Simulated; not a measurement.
## Bi2Pd (Froodite, C2/m): heat capacity C_V against temperature, fitted and tested on a withheld row

System: Bi2Pd (Froodite, C2/m), 4 Bi and 2 Pd in the cell. Cell as run: a = 6.689, b = 6.689, c = 5.668 Å, angles 102.2, 102.2, 37.0°, 6 atoms. From the study “Bi2Pd (Froodite, C2/m): from the cell to its phonons”.

Method: DFT PBEsol, scalar-relativistic, plane waves, PAW; PAW set soft_1. Settings shared by all rows: cutoff 420 eV, 12×12×6 k-mesh, 4×4×2 q-mesh, Methfessel-Paxton occupations, smearing width 0.2 eV, PAW set soft 1. The program's warnings: phonon interpolation lacks quadrupole term. Spin-orbit coupling is left out, which can matter for the heavy elements here. These are harmonic frequencies at zero temperature: anharmonic shifts, linewidths and thermal expansion are left out.

Harmonic thermodynamic functions per atom, from the density of states. Interpolated from a 4×4×2 q mesh.

Computed values, one withheld:

| temperature (K) | heat capacity C_V (J/mol-atom/K) |
| --- | --- |
| 0 | 0.00 |
| 50 | 15.50 |
| 100 | ? |
| 200 | 24.02 |
| 300 | 24.52 |
| 400 | 24.71 |
| 500 | 24.79 |
| 600 | 24.84 |
| 700 | 24.86 |
| 800 | 24.88 |
| 900 | 24.90 |
| 1000 | 24.90 |

Fit the rows given and predict the heat capacity C_V at temperature = 100 K.

**Law.** At high temperature the harmonic heat capacity approaches 3R as C_V = 3R (1 − Θ²/20T² + b/T⁴), a parabola in 1/T², with Θ the second-moment Debye temperature. Only rows above 0.85 × 3R are used. In symbols, C_V = c0 + c1 w + c2 w², w = 10⁴/T², with heat capacity C_V in J/mol-atom/K.

**Fit.** Least squares on 9 rows gives c0 = 24.942, c1 = -3.824 and c2 = 0.53677.

| temperature (K) | w | computed | fit | computed − fit |
| --- | --- | --- | --- | --- |
| 200 | 0.25 | 24.02 | 24.020 | 0.000 |
| 300 | 0.11111 | 24.52 | 24.524 | -0.004 |
| 400 | 0.0625 | 24.71 | 24.705 | 0.005 |
| 500 | 0.04 | 24.79 | 24.790 | 0.000 |
| 600 | 0.027778 | 24.84 | 24.836 | 0.004 |
| 700 | 0.020408 | 24.86 | 24.864 | -0.004 |
| 800 | 0.015625 | 24.88 | 24.882 | -0.002 |
| 900 | 0.012346 | 24.90 | 24.895 | 0.005 |
| 1000 | 0.01 | 24.90 | 24.904 | -0.004 |

The intercept, 24.94, stands against 3R = 24.94 J/(mol K). From the linear term, Θ = √(−20 × 10⁴ c1 / c0) = 175 K.

**Prediction.** At temperature = 100 K, w = 1, so the law predicts 21.655 J/mol-atom/K. The computed value is 21.64 J/mol-atom/K, 0.015 below the prediction (0.1 % of it). The row lies beyond the fitted rows, so this is an extrapolation. The miss is 4.1 times the rms residual of the fit, 0.004.

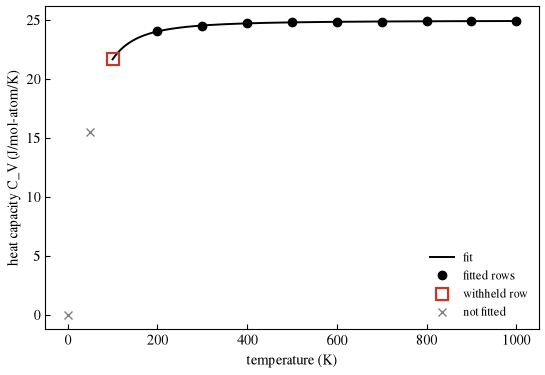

The rows, the fitted law and the withheld row.

The run (DFPT phonons, PBEsol, Bi2Pd, 6 atoms, k-mesh 12×12×6, cutoff 420 eV, q-mesh 4×4×2) took 63 s on 1 × NVIDIA GB200 with 16 threads of Arm Neoverse V2, shared host.

[Hosts, paths, dates, database ids (printed as entryN), source tags and the programs' standing remarks are cut or masked in the printed files.]
